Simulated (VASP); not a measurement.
# How a change of volume changes AlN (P6_3mc), part 3 of 3

Strain engineering needs slopes: what does a change of volume do to the lattice and the band edges of AlN?

VASP 6.6.1, plane waves and PAW; the level of theory is named at each step.

So far: Set-up; Relax the crystal, LDA; Relax at fixed volume, LDA; Dielectric response, LDA.

### Step 5. Band edges, TB-mBJ with spin-orbit coupling

Short lines in KPOINTS_OPT sample the zone centre along and across the axis, for masses, and the other valleys.

Level: TB-mBJ, spin-orbit coupling; plane waves and PAW (Al, N).

The input, INCAR:

```
SYSTEM = AlN
PREC = Accurate
ENCUT = 600
EDIFF = 1E-06
NELM = 150
ISMEAR = 0
SIGMA = 0.02
LREAL = .FALSE.
ALGO = Normal
METAGGA = MBJ
LASPH = .TRUE.
LNONCOLLINEAR = .TRUE.
MAGMOM = 0 0 0 0 0 0 0 0 0 0 0 0
NBANDS = 26
GGA_COMPAT = .FALSE.
LSORBIT = .TRUE.
LWAVE = .FALSE.
LCHARG = .FALSE.
KPAR = 4
```

The input, POSCAR:

```
AlN
1.0
    3.0817935902      0.0000000000      0.0000000000
   -1.5408967951      2.6689115388      0.0000000000
    0.0000000000      0.0000000000      4.9292253871
Al N
2 2
Direct
    0.3333333333      0.6666666667      0.9999137101
    0.6666666667      0.3333333333      0.4999137101
    0.3333333333      0.6666666667      0.3820862899
    0.6666666667      0.3333333333      0.8820862899
```

The input, KPOINTS:

```
Automatic mesh
0
Gamma
9 9 5
0 0 0
```

The input, KPOINTS_OPT:

```
Line mode
6
Line-mode
Reciprocal
  0.00000000   0.00000000   0.00000000
  0.00000000   0.00000000   0.03922553

  0.00000000   0.00000000   0.00000000
 -0.02452413   0.01226207   0.00000000

  0.50000000   0.00000000   0.00000000
  0.50000000   0.00000000   0.50000000

  0.33333333   0.33333333   0.00000000
  0.33333333   0.33333333   0.50000000
```

PAW data sets: Al and N (LDA family, release 64).

Command:

```sh
> mpirun -np 4 vasp_ncl
```

The program printed:

```text
[banner, memory and clock lines left out]
running    4 mpi-ranks, on    1 nodes
[...]
|                                                                             |
|               ----> ADVICE to this user running VASP <----                  |
|                                                                             |
|     You enforced a specific xc type in the INCAR file but a different       |
|     [... a line on the potential file left out ...]
|     I HOPE YOU KNOW WHAT YOU ARE DOING!                                     |
|                                                                             |

 LDA part: xc-table for (None), standard interpolation
 POSCAR, INCAR and KPOINTS ok, starting setup
[...]
entering main loop
       N       E                     dE             d eps       ncg     rms          rms(c)
DAV:   1     0.528133192819E+02    0.52813E+02   -0.81662E+03  3120   0.125E+03
DAV:   2    -0.401300228786E+02   -0.92943E+02   -0.87302E+02  4176   0.236E+02
DAV:   3    -0.450626651586E+02   -0.49326E+01   -0.49075E+01  4212   0.548E+01
DAV:   4    -0.450967885829E+02   -0.34123E-01   -0.34112E-01  3494   0.528E+00
[...]
DAV:  53    -0.334786434952E+02   -0.85459E-04   -0.12431E-09  1618   0.336E-04    0.117E-04
DAV:  54    -0.334786448028E+02   -0.13076E-05   -0.96174E-10  1616   0.263E-04    0.460E-05
DAV:  55    -0.334786451274E+02   -0.32457E-06   -0.36503E-10  1614   0.182E-04
   1 F= -.33478645E+02 E0= -.33478645E+02  d E =-.332206E-27  mag=     0.0000     0.0000     0.0000
 Start KPOINTS_OPT (optional k-point list driver)
k-point batch [1-24\24]
       N       E                     dE             ncg
DAV:   1     0.286047580193E+04   -0.58520E+04     1248
DAV:   2     0.744865888117E+03   -0.21156E+04     1624
DAV:   3     0.646101694998E+03   -0.98764E+02     1652
DAV:   4     0.645400984794E+03   -0.70071E+00     1488
DAV:   5     0.645392522509E+03   -0.84623E-02     1574
DAV:   6     0.645392352930E+03   -0.16958E-03     1556
DAV:   7     0.645392348627E+03   -0.43032E-05     1470
DAV:   8     0.645392348488E+03   -0.13913E-06     1142
```

The job ended after 7.4 min (4 MPI ranks of AMD EPYC 7R43, shared host; peak memory 1.8 GiB).

Parts of OUTCAR (step 5):

```text
  Total       43.3682376     43.3682377     43.7218549      0.0000000      0.0000000      0.0000000
  in kB     1713.8229452   1713.8229458   1727.7971677      0.0000000      0.0000000      0.0000000
  external PRESSURE =    1718.4810196 kB  Pullay stress =       0.0000000 kB

 POSITION                                       TOTAL-FORCE (eV/Angst)
 -----------------------------------------------------------------------------------
     -0.00000      1.77927      4.92880         0.000000     -0.000000      0.088270
      1.54090      0.88964      2.46419        -0.000000      0.000000      0.088270
     -0.00000      1.77927      1.88339         0.000000     -0.000000     -0.088270
      1.54090      0.88964      4.34800        -0.000000      0.000000     -0.088270
 -----------------------------------------------------------------------------------
    total drift:                               -0.000000      0.000000      0.453265

  FREE ENERGIE OF THE ION-ELECTRON SYSTEM (eV)
  ---------------------------------------------------
  free  energy   TOTEN  =       -33.4786451274 eV

  energy  without entropy=      -33.4786451274  energy(sigma->0) =      -33.47864513

[... 1 part as in an earlier step ...]

[... 2 further parts left out ...]
[key lines of the parts left out:]
E-fermi :   6.6487
```

### Step 6. Band edges, r2SCAN

Short lines in KPOINTS_OPT sample the zone centre along and across the axis, for masses, and the other valleys.

Level: r2SCAN; plane waves and PAW (Al, N).

The input, INCAR:

```
SYSTEM = AlN
PREC = Accurate
ENCUT = 600
EDIFF = 1E-06
NELM = 100
ISMEAR = 0
SIGMA = 0.02
LREAL = .FALSE.
ALGO = Normal
METAGGA = R2SCAN
LASPH = .TRUE.
NBANDS = 13
LWAVE = .FALSE.
LCHARG = .FALSE.
KPAR = 4
```

POSCAR is that of step 5.

KPOINTS is that of step 5.

KPOINTS_OPT is that of step 5.

Command:

```sh
> mpirun -np 4 vasp_std
```

The program printed:

```text
[banner, memory and clock lines left out]
running    4 mpi-ranks, on    1 nodes
[...]
[... a notice as in an earlier step ...]

 LDA part: xc-table for (None), standard interpolation
 POSCAR, INCAR and KPOINTS ok, starting setup
[...]
entering main loop
       N       E                     dE             d eps       ncg     rms          rms(c)
DAV:   1    -0.326533213435E+02   -0.32653E+02   -0.85921E+03   936   0.128E+03
DAV:   2    -0.120857095679E+03   -0.88204E+02   -0.81269E+02  1312   0.222E+02
DAV:   3    -0.124998677691E+03   -0.41416E+01   -0.41226E+01  1241   0.512E+01
DAV:   4    -0.125025743516E+03   -0.27066E-01   -0.27064E-01  1046   0.508E+00
[...]
DAV:  11    -0.116116282350E+03    0.90059E-04   -0.12432E-04  1171   0.935E-02    0.210E-02
DAV:  12    -0.116116284021E+03   -0.16717E-05   -0.29945E-06  1141   0.158E-02    0.122E-02
DAV:  13    -0.116116284088E+03   -0.66250E-07   -0.47876E-06  1136   0.180E-02
   1 F= -.11611628E+03 E0= -.11611628E+03  d E =-.445160E-32
 Start KPOINTS_OPT (optional k-point list driver)
k-point batch [1-24\24]
       N       E                     dE             ncg
DAV:   1     0.256846347635E+04   -0.70745E+04      624
DAV:   2     0.576171763276E+03   -0.19923E+04      863
DAV:   3     0.493514404528E+03   -0.82657E+02      844
DAV:   4     0.492942530524E+03   -0.57187E+00      729
DAV:   5     0.492935470496E+03   -0.70600E-02      819
DAV:   6     0.492935330016E+03   -0.14048E-03      749
DAV:   7     0.492935326721E+03   -0.32954E-05      707
DAV:   8     0.492935326474E+03   -0.24718E-06      547
```

Run time: 48 s. Hardware: 4 MPI ranks; peak memory 0.62 GiB; 3.1 min of CPU time.

OUTCAR, selected parts (step 6):

```text
  Total        1.1870892      1.1870892      1.2128461      0.0000000      0.0000000     -0.0000000
  in kB       46.9113081     46.9113081     47.9291656      0.0000000      0.0000000     -0.0000000
  external PRESSURE =      47.2505939 kB  Pullay stress =       0.0000000 kB

 POSITION                                       TOTAL-FORCE (eV/Angst)
 -----------------------------------------------------------------------------------
     -0.00000      1.77927      4.92880         0.000000     -0.000000      0.003463
      1.54090      0.88964      2.46419        -0.000000      0.000000      0.003463
     -0.00000      1.77927      1.88339        -0.000000      0.000000     -0.003463
      1.54090      0.88964      4.34800         0.000000      0.000000     -0.003463
 -----------------------------------------------------------------------------------
    total drift:                               -0.000000      0.000000     -0.010354

  FREE ENERGIE OF THE ION-ELECTRON SYSTEM (eV)
  ---------------------------------------------------
  free  energy   TOTEN  =      -116.1162840875 eV

  energy  without entropy=     -116.1162840875  energy(sigma->0) =     -116.11628409

[... 1 part as in an earlier step ...]

[... 2 further parts left out ...]
[key lines of the parts left out:]
E-fermi :   6.3503
```

Numbers from this step:

* energy(sigma→0) of the program: -116.1163 eV
* stress, compression positive: xx, yy, zz 4.69, 4.69, 4.79 GPa

The run ends at a pressure of 4.73 GPa, with forces up to 0.0035 eV/Å.

### Step 7. The whole series

Runs beyond LDA use the data sets made with LDA; this shifts their levels slightly, and their total energies have another zero (at TB-mBJ, which has no energy functional, they mean nothing).

The other members went through these steps as far as the tables show, with the same cutoff and, step by step, the same mesh; 33 runs are not shown, of which 1 ended short or failed. The session took 7.6 core hours (wall time by ranks) on a shared machine.

The dielectric columns come from linear-response runs at LDA on a mesh of 8×8×5, run where the gap exceeds a picked 1.2 eV.

```
volume over the relaxed volume  volume (Å³/atom)  pressure (GPa)  energy above the unstrained row (meV/atom)  gap on the mesh, LDA (eV)  ε∞ (mean)  static ε (mean)  largest Born charge, mean of the diagonal (e)  lowest optical mode (cm⁻¹)  highest mode without LO–TO splitting (cm⁻¹)
                         0.940             9.624          14.688                                      27.435                      4.925      4.382            7.900                                          2.558                     238.364                                      784.052
                         0.960             9.829           9.301                                      11.928                      4.746      4.413            8.067                                          2.560                     238.703                                      765.525
                         0.980            10.033           4.411                                       2.984                      4.572      4.445            8.244                                          2.562                     239.038                                      747.984
                         0.990            10.136           2.139                                       0.782                      4.485      4.462            8.336                                          2.563                     239.220                                      739.431
                             1            10.238          -0.024                                       0.000                      4.401      4.480            8.428                                          2.564                     239.266                                      731.292
                         1.010            10.341          -2.088                                       0.570                      4.315      4.498            8.525                                          2.565                     239.376                                      723.274
                         1.020            10.443          -4.051                                       2.422                      4.233      4.516            8.621                                          2.567                     239.342                                      715.655
                         1.040            10.648          -7.703                                       9.756                      4.070      4.554            8.821                                          2.569                     239.385                                      700.962
                         1.060            10.852         -11.016                                      21.538                      3.910      4.594            9.033                                          2.571                     239.375                                      686.617
```

A cubic of the pressure in ln(V/V₀) through all rows has the slope −B at V₀: B = 211 GPa, and its curvature gives B′ = 3.9.

Band edges at TB-mBJ with spin-orbit coupling, counted from the valence-band top at Γ, spin-orbit pairs averaged, with one row partly withheld:

| volume over the relaxed volume | gap (eV) | conduction band at Γ (eV) | lowest conduction level on M–L (eV) | second valence level below the top (eV) | third valence level below the top (eV) |
| --- | --- | --- | --- | --- | --- |
| 0.960 | 5.887 | 5.887 | 6.618 | 0.273 | 0.285 |
| 0.980 | 5.709 | 5.709 | 6.551 | 0.247 | 0.259 |
| 0.990 | 5.621 | 5.622 | 6.517 | 0.236 | 0.248 |
| 1 | 5.535 | 5.535 | 6.484 | 0.224 | 0.237 |
| 1.010 | ? | ? | 6.450 | 0.217 | 0.229 |
| 1.020 | 5.364 | 5.364 | 6.417 | 0.206 | 0.219 |
| 1.040 | 5.198 | 5.198 | 6.350 | 0.189 | 0.201 |
| 1.060 | 5.033 | 5.033 | 6.281 | 0.176 | 0.189 |

Conduction masses, in electron masses:

```
volume over the relaxed volume  conduction mass at Γ, along the axis  conduction mass at Γ, across it
                         0.960                                 0.348                            0.360
                         0.980                                 0.342                            0.354
                         0.990                                 0.336                            0.348
                             1                                 0.335                            0.348
                         1.010                                 0.329                            0.346
                         1.020                                 0.326                            0.340
                         1.040                                 0.319                            0.333
                         1.060                                 0.313                            0.329
```

Band edges at r2SCAN, counted from the valence-band top at Γ:

```csv
volume over the relaxed volume,gap (eV),conduction band at Γ (eV),lowest conduction level on M–L (eV),second valence level below the top (eV),third valence level below the top (eV)
0.940,5.610,5.611,5.869,0.324,0.324
0.960,5.422,5.423,5.810,0.292,0.292
0.980,5.240,5.240,5.751,0.265,0.265
0.990,5.149,5.149,5.721,0.253,0.253
1,5.061,5.061,5.692,0.241,0.241
1.010,4.971,4.971,5.662,0.233,0.233
1.020,4.884,4.884,5.633,0.222,0.222
1.040,4.713,4.713,5.575,0.203,0.203
1.060,4.545,4.545,5.515,0.190,0.190
```

Conduction masses, in electron masses:

```
volume over the relaxed volume  conduction mass at Γ, along the axis  conduction mass at Γ, across it
                         0.940                                 0.331                            0.338
                         0.960                                 0.323                            0.331
                         0.980                                 0.315                            0.325
                         0.990                                 0.310                            0.321
                             1                                 0.305                            0.317
                         1.010                                 0.303                            0.315
                         1.020                                 0.298                            0.312
                         1.040                                 0.290                            0.304
                         1.060                                 0.283                            0.298
```

### Step 8. Fit and prediction

The quantity to fit is the conduction level at Γ above the mean of the three top valence levels at TB-mBJ with spin-orbit coupling: 6.073, 5.878, 5.783, 5.689, 5.506, 5.328, 5.155 eV in the rows shown.

A least-squares parabola through the 7 rows shown, with u the logarithm of the volume ratio: E = 2.401 u² − 9.306 u + 5.689 (eV), r.m.s. residual 5.1e-5 eV.

At u = 0.009950 this predicts 5.5968 eV.

### Step 9. The withheld row

The calculation gives 5.5969 eV, so the prediction is 0.0001 eV too low.

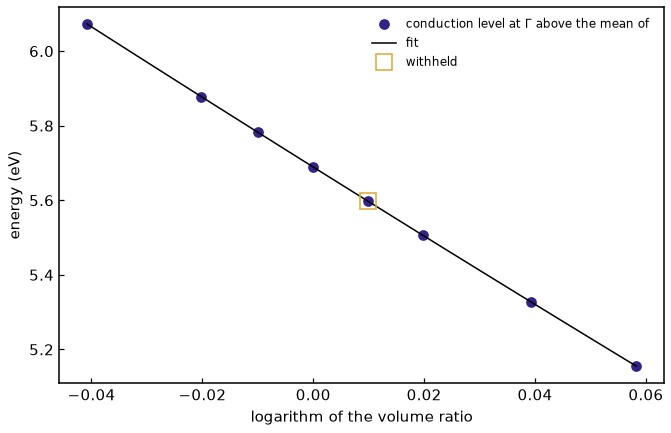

The rows, the fit and the withheld row.

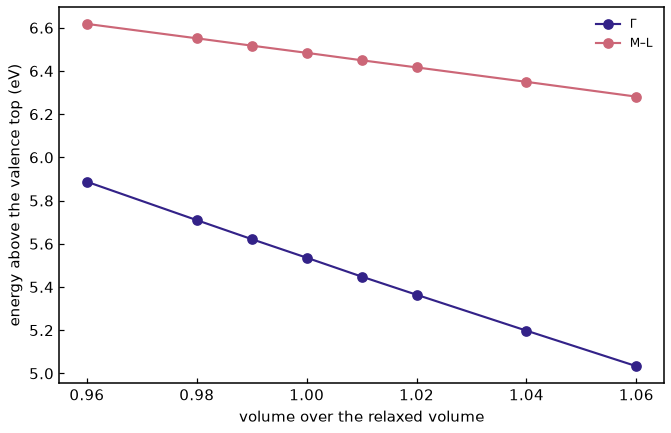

Conduction valleys at TB-mBJ with spin-orbit coupling.

### Step 10. Outcome

| Property | Result |
| --- | --- |
| bulk modulus | 211 GPa |
| gap of the unstrained cell, TB-mBJ with spin-orbit coupling | 5.54 eV |
| gap of the unstrained cell, r2SCAN | 5.06 eV |
| dE/d ln V of the conduction level at Γ above the mean of the three top valence levels, TB-mBJ with spin-orbit coupling | -9.31 eV |
| error of the predicted row | -0.1 meV |

The slope of the energy gives 0.15 GPa at the relaxed volume where the pressure column has -0.02 GPa, a mark of the finite basis. The electronic dielectric constant goes from 4.38 at 0.94 to 4.59 at 1.06 of the relaxed volume; d ln / d ln V = 0.39. The static dielectric constant goes from 7.90 at 0.94 to 9.03 at 1.06 of the relaxed volume; d ln / d ln V = 1.12. The highest mode without LO–TO splitting (cm⁻¹) goes from 784 at 0.94 to 687 at 1.06 of the relaxed volume; d ln / d ln V = -1.10; the highest mode need not be the same one at all volumes. At TB-mBJ with spin-orbit coupling the lowest conduction valley is Γ throughout, and the gap runs between 5.03 and 5.89 eV. At r2SCAN the lowest conduction valley is Γ throughout, and the gap runs between 4.54 and 5.61 eV. Hole masses are left out throughout, since the top bands are degenerate or cross in many series; of conduction masses, those of the Γ, L and (for Si and Ge under (001) strain) Δ valleys are kept where they change by under an eighth between rows. A measured gap of unstrained AlN is 6.09 eV (arxiv:2305.10542, direct gap at Gamma, from Gamma5 n->infinity transition (exciton continuum) in CL, 10 K); the static gaps here belong to the lattice relaxed at LDA. TB-mBJ is a potential fitted for gaps; it has no energy functional, so its total energies and forces mean nothing, and its bands tend to come out too narrow. r2SCAN opens gaps somewhat over GGA but leaves them below measured values as a rule. Spin-orbit coupling is left out at r2SCAN, so the valence splittings there lack it. Temperature, zero-point motion and excitons are left out.

[Lines on the potential files, build, host, timing and source positions are cut from VASP's logs without a mark.]

[Logs are printed without paths, hosts, clocks, repeated set-up lines and the standing remarks that a program may print on its own settings, such as how far it seeks lower states.]

[Hosts, paths, dates, database ids (printed as entryN), source tags and the programs' standing remarks are cut or masked in the printed files.]

[In band tables of VASP the shares of atoms and orbitals are scaled to a sum of 1 inside the atoms' spheres.]
